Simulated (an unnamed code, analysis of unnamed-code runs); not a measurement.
# monolayer Nb3SBr7 with F_Br, part 2 of 3

We look for the structure, spin, formation energy and gap states of neutral F_Br in monolayer Nb3SBr7. Model: a cell of 44 host atoms with 1 Br taken out and 1 F put in.

unnamed code; plane-wave PAW DFT, PBEsol; supercells relaxed in a periodic cell with vacuum, the primitive cell and the final single points with the Coulomb interaction cut along the normal.

So far, gap on the k-mesh (eV): step 4 (band edges against the vacuum level) 0.827.

### 5. Relaxing the neutral defect

Level of this step: plane-wave PAW DFT, PBEsol, fully periodic cell with vacuum; relaxation of a defect in a monolayer at fixed charge, a uniform background where charged (unnamed code).

Atoms start from random displacements, so no symmetry is imposed. The relaxation runs in a plain periodic cell, 17 Å high against 34 Å with the cut-off, with 14 Å between the perfect sheet and its image; that is cheaper, but a defect with a dipole feels the field of its images there.

Contents of q0.relax/input.yaml:

```yaml
crystal:
  lattice:
    - [14.10140341, -5.7e-07, 0.0]
    - [-7.05070121, 12.21217387, 0.0]
    - [0.0, 0.0, 17.0]
  atoms:
    - { symbol: Nb, position: [0.19585619, 0.34792809, 0.4995074] }
    - { symbol: Nb, position: [0.39968633, 0.05175823, 0.4995074] }
    - { symbol: Nb, position: [0.39968633, 0.34792809, 0.4995074] }
    - { symbol: S, position: [0.33174295, 0.41587147, 0.60043527] }
    - { symbol: F, position: [0.50063301, 0.5003165, 0.39956473] }
    - { symbol: Br, position: [0.24729792, 0.24698141, 0.39956473] }
    - { symbol: Br, position: [0.24729792, 0.5003165, 0.39956473] }
    - { symbol: Br, position: [0.49840962, 0.2492048, 0.41799147] }
    - { symbol: Br, position: [0.32919607, 0.16459803, 0.58267644] }
    - { symbol: Br, position: [0.08301639, 0.16459803, 0.58267644] }
    - { symbol: Br, position: [0.08301639, 0.41841835, 0.58267644] }
    - { symbol: Nb, position: [0.19585619, 0.84792809, 0.4995074] }
    - { symbol: Nb, position: [0.39968633, 0.55175823, 0.4995074] }
    - { symbol: Nb, position: [0.39968633, 0.84792809, 0.4995074] }
    - { symbol: S, position: [0.33174295, 0.91587147, 0.60043527] }
    - { symbol: Br, position: [0.50063301, 1.0003165, 0.39956473] }
    - { symbol: Br, position: [0.24729792, 0.74698141, 0.39956473] }
    - { symbol: Br, position: [0.24729792, 1.0003165, 0.39956473] }
    - { symbol: Br, position: [0.49840962, 0.7492048, 0.41799147] }
    - { symbol: Br, position: [0.32919607, 0.66459803, 0.58267644] }
    - { symbol: Br, position: [0.08301639, 0.66459803, 0.58267644] }
    - { symbol: Br, position: [0.08301639, 0.91841835, 0.58267644] }
    - { symbol: Nb, position: [0.69585619, 0.34792809, 0.4995074] }
    - { symbol: Nb, position: [0.89968633, 0.05175823, 0.4995074] }
    - { symbol: Nb, position: [0.89968633, 0.34792809, 0.4995074] }
    - { symbol: S, position: [0.83174295, 0.41587147, 0.60043527] }
    - { symbol: Br, position: [1.00063301, 0.5003165, 0.39956473] }
    - { symbol: Br, position: [0.74729792, 0.24698141, 0.39956473] }
    - { symbol: Br, position: [0.74729792, 0.5003165, 0.39956473] }
    - { symbol: Br, position: [0.99840962, 0.2492048, 0.41799147] }
    - { symbol: Br, position: [0.82919607, 0.16459803, 0.58267644] }
    - { symbol: Br, position: [0.58301639, 0.16459803, 0.58267644] }
    - { symbol: Br, position: [0.58301639, 0.41841835, 0.58267644] }
    - { symbol: Nb, position: [0.69585619, 0.84792809, 0.4995074] }
    - { symbol: Nb, position: [0.89968633, 0.55175823, 0.4995074] }
    - { symbol: Nb, position: [0.89968633, 0.84792809, 0.4995074] }
    - { symbol: S, position: [0.83174295, 0.91587147, 0.60043527] }
    - { symbol: Br, position: [1.00063301, 1.0003165, 0.39956473] }
    - { symbol: Br, position: [0.74729792, 0.74698141, 0.39956473] }
    - { symbol: Br, position: [0.74729792, 1.0003165, 0.39956473] }
    - { symbol: Br, position: [0.99840962, 0.7492048, 0.41799147] }
    - { symbol: Br, position: [0.82919607, 0.66459803, 0.58267644] }
    - { symbol: Br, position: [0.58301639, 0.66459803, 0.58267644] }
    - { symbol: Br, position: [0.58301639, 0.91841835, 0.58267644] }
basis:
  ecutwfc: 420
  xc_grid: 2
hamiltonian:
  xc: pbesol
kpoints:
  mp_grid: { grid: [1, 1, 1] }
scf:
  occupations: { method: fixed }
  max_iter: 80
output:
  forces: true
relax:
  f_tol: 0.02
  max_steps: 80
  random_displacement: { amplitude: 0.08, seed: 4657 }
```

Command:

```sh
$ dft run input.yaml --threads 8 --pin off --max-ram 13189MiB --backend cpu --events-out ev --progress --plain --runs-dir out
```

Numbers of over 12 decimals in the logs are rounded to 6 here.

Output:

```text
[...]
Crystal: 44 atoms, lattice volume = 2927.549 Å³
Basis set: ecut = 420 eV, 57231 PW (Γ), exchange–correlation on 192×192×240 points (8 copies of the dense FFT grid, shifted against one another)
Bands: 232, of which v1, the nominal top of the filled ones, is band 188 counted from 1 (187 counted from 0)
Symmetry: 1 space group operations
k-points: 1
[...]
SCF iter   1: F=—  HF=-132212.573995 eV  |F-HF|=—  |Δ(HF+E_count)|=         —  Δρ=4.40e-3  dr2=6.87e-1  ethr=1.77e-3  ⟨swp⟩=6.0  Hψ=845  notcnv=0  defer=42
[...]
SCF iter  12: F=-132212.473392 eV  HF=-132212.473392 eV  |F-HF|=4.94e-8  |Δ(HF+E_count)|=   7.23e-7  Δρ=3.70e-6  dr2=7.50e-7  ethr=2.66e-9  ⟨swp⟩=2.0  Hψ=669  notcnv=0
SCF 1 converged in 12 iterations: F = -132212.473392 eV  dr2 = 7.50e-7
[...]
relax step   1: F+E_penalty+E_count = -132212.47339164 eV  Δ(F+E_penalty+E_count) = +0.000e0 eV  max|allowed force component| = 2.604e0 eV/Å  Δτ_max = 0.0000 Å  (12 SCF iters, dr2 threshold 1.00e-5 eV, accepted)
[...]
relax step   2: F+E_penalty+E_count = -132214.35990094 eV  Δ(F+E_penalty+E_count) = -1.887e0 eV  max|allowed force component| = 1.990e0 eV/Å  Δτ_max = 0.1949 Å  (9 SCF iters, dr2 threshold 1.00e-4 eV, accepted)
relax step   3: F+E_penalty+E_count = -132214.80699183 eV  Δ(F+E_penalty+E_count) = -4.471e-1 eV  max|allowed force component| = 1.159e0 eV/Å  Δτ_max = 0.2000 Å  (8 SCF iters, dr2 threshold 1.00e-4 eV, accepted)
relax step   4: F+E_penalty+E_count = -132214.93964473 eV  Δ(F+E_penalty+E_count) = -1.327e-1 eV  max|allowed force component| = 5.562e-1 eV/Å  Δτ_max = 0.1930 Å  (7 SCF iters, dr2 threshold 1.00e-4 eV, accepted)
relax step   5: F+E_penalty+E_count = -132214.97054423 eV  Δ(F+E_penalty+E_count) = -3.090e-2 eV  max|allowed force component| = 4.073e-2 eV/Å  Δτ_max = 0.0301 Å  (6 SCF iters, dr2 threshold 7.13e-5 eV, accepted)
relax step   6: F+E_penalty+E_count = -132214.97054903 eV  Δ(F+E_penalty+E_count) = -4.798e-6 eV  max|allowed force component| = 4.055e-2 eV/Å  Δτ_max = 0.0000 Å  (6 SCF iters, accepted)
[...]
relax step   7: F+E_penalty+E_count = -132214.97101669 eV  Δ(F+E_penalty+E_count) = -4.677e-4 eV  max|allowed force component| = 1.305e-2 eV/Å  Δτ_max = 0.0058 Å  (9 SCF iters, accepted)
SCF converged after 9 iterations
Free energy (F): -132214.971017 eV
[...]
Internal energy: -132214.971017 eV  (E = F + TS)
E sigma→0 (E₀):  -132214.971017 eV
Fermi energy:    -0.829665 eV
[...]
--- Forces (eV/Å), atoms counted from 1 ---
  atom   1  Nb     0.00698172     0.00261516    -0.00422975
  atom   2  Nb     0.00074996    -0.00026165    -0.00102101
  atom   3  Nb     0.01304944    -0.00631043     0.00283625
  [... 1 atom left out ...]
  atom   5  F     -0.00781449    -0.00569262     0.00223721
  atom   6  Br    -0.00006437    -0.00203975    -0.00215999
  atom   7  Br    -0.00394317     0.00142115    -0.00142036
  atom   8  Br    -0.00162055     0.00240040    -0.00060435
  [... 4 atoms left out ...]
  atom  13  Nb     0.00377849     0.01251639    -0.00060654
  [... 5 atoms left out ...]
  atom  19  Br     0.00023754    -0.00151803     0.00130528
  [... 9 atoms left out ...]
  atom  29  Br     0.00087412     0.00038086     0.00003383
  [... 9 atoms left out ...]
  atom  39  Br    -0.00007002     0.00077419     0.00017401
  [... 3 atoms left out ...]
  atom  43  Br    -0.00152756     0.00014958    -0.00213529
  [... 1 atom left out ...]
  max |Σ_I F_I| component: 2.90e-5 eV/Å
--- Relaxed structure (7 steps of the walk, 7 accepted, 0 SCFs on fresh bases) ---
  F+E_penalty+E_count = -132214.97101669 eV   max|allowed force component| = 1.305e-2 eV/Å
  atoms:
    - { symbol: Nb, position: [0.195176, 0.347584, 0.501212] }
    - { symbol: Nb, position: [0.400622, 0.052824, 0.496541] }
    - { symbol: Nb, position: [0.399255, 0.351312, 0.502620] }
    [... 1 atom left out ...]
    - { symbol: F, position: [0.480613, 0.490319, 0.433636] }
    - { symbol: Br, position: [0.252570, 0.252718, 0.399396] }
    - { symbol: Br, position: [0.252626, 0.499821, 0.399363] }
    - { symbol: Br, position: [0.498923, 0.254909, 0.416787] }
    [... 4 atoms left out ...]
    - { symbol: Nb, position: [0.399253, 0.547942, 0.502643] }
    [... 5 atoms left out ...]
    - { symbol: Br, position: [0.498932, 0.743993, 0.416745] }
    [... 9 atoms left out ...]
    - { symbol: Br, position: [0.745127, 0.501861, 0.399391] }
    [... 9 atoms left out ...]
    - { symbol: Br, position: [0.745146, 0.743257, 0.399367] }
    [... 3 atoms left out ...]
    - { symbol: Br, position: [0.583007, 0.664324, 0.584539] }
    [... 1 atom left out ...]
```

Elapsed: 92 s, on 8 threads of Arm Neoverse N1, shared host; peak memory 2.5 GiB; 12 min of CPU time.

In the next tables energies count from the displaced start, and moves from the positions in the input.

Relaxation path:

```tsv
step	energy less that of the first step (eV)	largest force component (eV/Å)
1	0.0000	2.6036
2	-1.8865	1.9905
3	-2.3336	1.1588
4	-2.4663	0.5562
5	-2.4972	0.0407
6	-2.4972	0.0406
7	-2.4976	0.0131
```

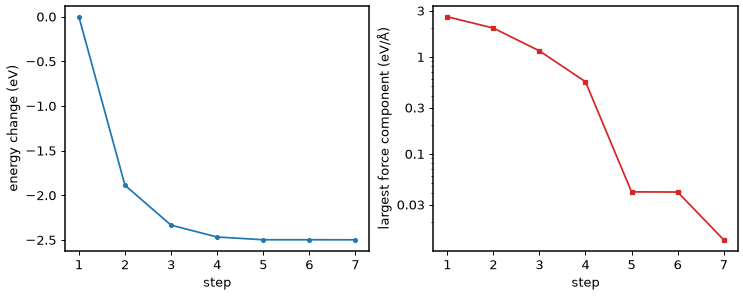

Energy and largest force along the relaxation.

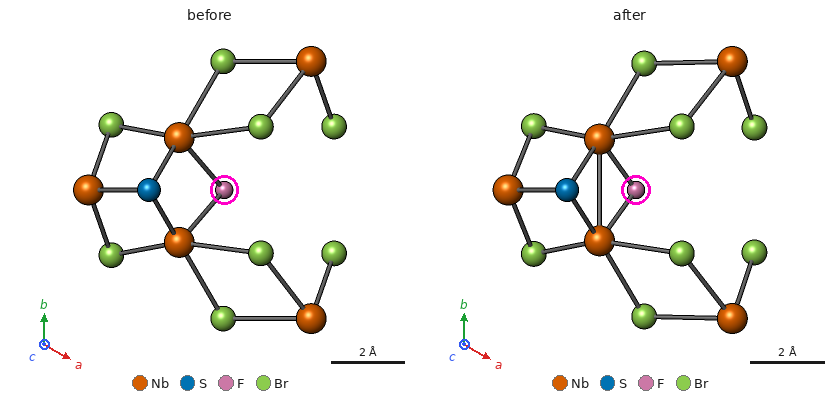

Before and after: the atoms that start within 5 Å of the centre. F5, which moves most, is ringed if it is among them.

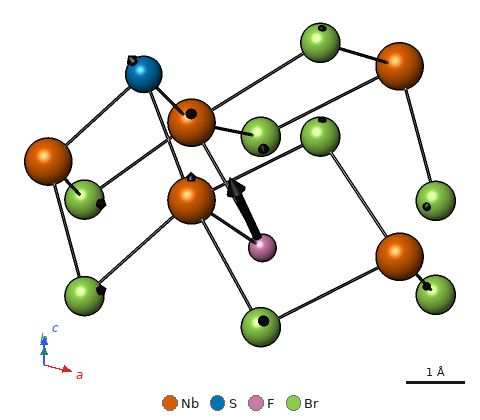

Displacements in the relaxation from the typed sites near the centre, exaggerated, the mean shift taken out; the longest in the cell stands for 0.63 Å.

The atoms that moved most (Å, from the sites as typed, ahead of the random displacement, the mean shift of all atoms taken out):

```tsv
atom	dx	dy	dz	length
F5	-0.208	-0.120	0.586	0.633
S4	-0.047	-0.028	0.075	0.093
Br7	0.082	-0.004	0.003	0.082
Br6	0.037	0.072	0.004	0.081
Br19	0.048	-0.062	-0.015	0.079
Br8	-0.029	0.072	-0.014	0.079
Nb13	0.024	-0.044	0.060	0.078
Nb3	-0.026	0.043	0.059	0.078
```

The atoms nearest to the centre after the run:

```tsv
atom	distance (Å)
F5	0.634
Nb3	2.557
Nb13	2.557
Br29	3.444
Br39	3.444
Br19	3.461
Br8	3.462
Br7	3.487
Br6	3.488
```

With the common shift of the atoms taken out, the largest displacement is 0.63 Å, and the sheet with its defect is 0.12 Å thicker than the perfect one.

### 6. Energies and states on the vacuum scale

Single points with the cut-off give energies without the images along the normal, and levels against the vacuum; the images in the plane remain.

The cell differs from the one that the last finished run ended in (c 17.000 → 34.000 Å).

Contents of q0.point.pbesol/input.yaml:

```yaml
crystal:
  lattice:
    - [14.10140341, -5.7e-07, 0.0]
    - [-7.05070121, 12.21217387, 0.0]
    - [0.0, 0.0, 34.0]
  atoms:
    - { symbol: Nb, position: [0.19517571, 0.34758438, 0.50060587] }
    - { symbol: Nb, position: [0.40062157, 0.05282369, 0.49827033] }
    - { symbol: Nb, position: [0.39925483, 0.35131178, 0.50130979] }
[... 1 atom line left out ...]
    - { symbol: F, position: [0.48061257, 0.49031867, 0.46681788] }
[... 7 atom lines left out ...]
    - { symbol: Nb, position: [0.39925296, 0.54794164, 0.50132134] }
[... 5 atom lines left out ...]
    - { symbol: Br, position: [0.49893181, 0.74399264, 0.4583723] }
[... 9 atom lines left out ...]
    - { symbol: Br, position: [0.74512692, 0.50186107, 0.44969552] }
[... 9 atom lines left out ...]
    - { symbol: Br, position: [0.7451456, 0.74325674, 0.44968339] }
[... 4 atom lines left out ...]
    - { symbol: Br, position: [0.58276625, 0.91771399, 0.54019184] }
  periodic: [true, true, false]
basis:
  ecutwfc: 420
  xc_grid: 2
hamiltonian:
  xc: pbesol
kpoints:
  mp_grid: { grid: [1, 1, 1] }
scf:
  occupations: { method: fixed }
  max_iter: 80
output:
  forces: true
  eigenvalues: true
  eigenstates: { localisation: true }
  populations: true
  band_densities: [{ bands: [v1, v1] }, { bands: [c1, c1] }]
  dos: { e_range: [-4, 4], de: 0.05, method: smearing }
  write_density: true
  write_potential: true
  volumetric_format: npy
checkpoint:
  write: "../q0.point.pbesol.run"
  compress: false
  write_wavefunctions: false
  write_every: 100000
```

Output:

```text
[...]
Crystal: 44 atoms, lattice volume = 5855.099 Å³
Basis set: ecut = 420 eV, 114419 PW (Γ), exchange–correlation on 192×192×480 points (8 copies of the dense FFT grid, shifted against one another)
Bands: 232, of which v1, the nominal top of the filled ones, is band 188 counted from 1 (187 counted from 0)
Symmetry: 1 space group operations
[...]
k-points: 1
[...]
SCF iter   1: F=—  HF=-132214.940282 eV  |F-HF|=—  |Δ(HF+E_count)|=         —  Δρ=2.84e-3  dr2=3.70e-1  ethr=1.77e-3  ⟨swp⟩=7.0  Hψ=1054  notcnv=0  defer=41
[...]
SCF iter  14: F=-132214.943044 eV  HF=-132214.943044 eV  |F-HF|=3.01e-7  |Δ(HF+E_count)|=   2.58e-7  Δρ=9.88e-7  dr2=5.86e-8  ethr=2.66e-11  ⟨swp⟩=30.0  Hψ=2830  notcnv=0
SCF 1 converged in 14 iterations: F = -132214.943044 eV  dr2 = 5.86e-8
[...]
SCF converged after 14 iterations
Free energy (F): -132214.943044 eV
[...]
Internal energy: -132214.943044 eV  (E = F + TS)
E sigma→0 (E₀):  -132214.943044 eV
Fermi energy:    -5.406695 eV
[...]
--- Forces (eV/Å), atoms counted from 1 ---
  atom   1  Nb     0.00157658    -0.00054533     0.01812423
  atom   2  Nb     0.00069236     0.00742219     0.02160016
  atom   3  Nb     0.01870260    -0.00701195     0.02359262
  [... 1 atom left out ...]
  atom   5  F     -0.00378800    -0.00335151    -0.00918856
  atom   6  Br    -0.00020903    -0.00891129    -0.01341276
  atom   7  Br    -0.00997306     0.00473468    -0.01269502
  atom   8  Br    -0.00162087     0.00244708    -0.00690276
  [... 4 atoms left out ...]
  atom  13  Nb     0.00603666     0.01776149     0.02016320
  [... 5 atoms left out ...]
  atom  19  Br     0.00028068    -0.00152462    -0.00500152
  [... 9 atoms left out ...]
  atom  29  Br    -0.00543280     0.00378361    -0.01062053
  [... 3 atoms left out ...]
  atom  33  Br     0.00023138    -0.00388978    -0.00754953
  [... 5 atoms left out ...]
  atom  39  Br    -0.00029319    -0.00639821    -0.01048492
  [... 5 atoms left out ...]
  max |Σ_I F_I| component: 9.60e-5 eV/Å
--- Band table (eV) ---
[...]
° read free of the cell's end (the report's vacuum.weakly_bound_levels)
--- Löwdin populations: 44 sites ---
  site symbol       q [e]
     0     Nb     12.6826
     1     Nb     12.6739
     2     Nb     12.4952
  [... 1 atom left out ...]
     4      F      7.3687
     5     Br      6.9995
     6     Br      6.9996
     7     Br      7.1487
  [... 4 atoms left out ...]
    12     Nb     12.4952
  [... 5 atoms left out ...]
    18     Br      7.1489
  [... 9 atoms left out ...]
    28     Br      6.9863
  [... 3 atoms left out ...]
    32     Br      7.1101
  [... 5 atoms left out ...]
    38     Br      6.9863
  [... 5 atoms left out ...]
  spilling = 0.005469 (of n_electrons = 376.000000)
--- Band densities, each state counted as filled ---
  window                                       electrons  max residual (eV)  cut levels
  bands: [v1, v1]                               2.000000             1.6e-9           0
  bands: [c1, c1]                               2.000000             2.0e-4           0
```

It took 65 s on 8 threads; peak memory 4.9 GiB; 8.1 min of CPU time.

With the cut-off the largest force on the relaxed structure is 0.031 eV/Å, so the structure stays at rest.

(Part 2 of 3 ends here.)

[Logs are printed without paths, hosts, clocks, repeated set-up lines and the standing remarks that a program may print on its own settings, such as how far it seeks lower states.]

[Hosts, paths, dates, database ids (printed as entryN), source tags and the programs' standing remarks are cut or masked in the printed files.]

[Maps of the electrostatic potential energy from the unnamed code leave out the sawtooth potential of an applied field or a dipole correction, so their vacuum need not be flat.]
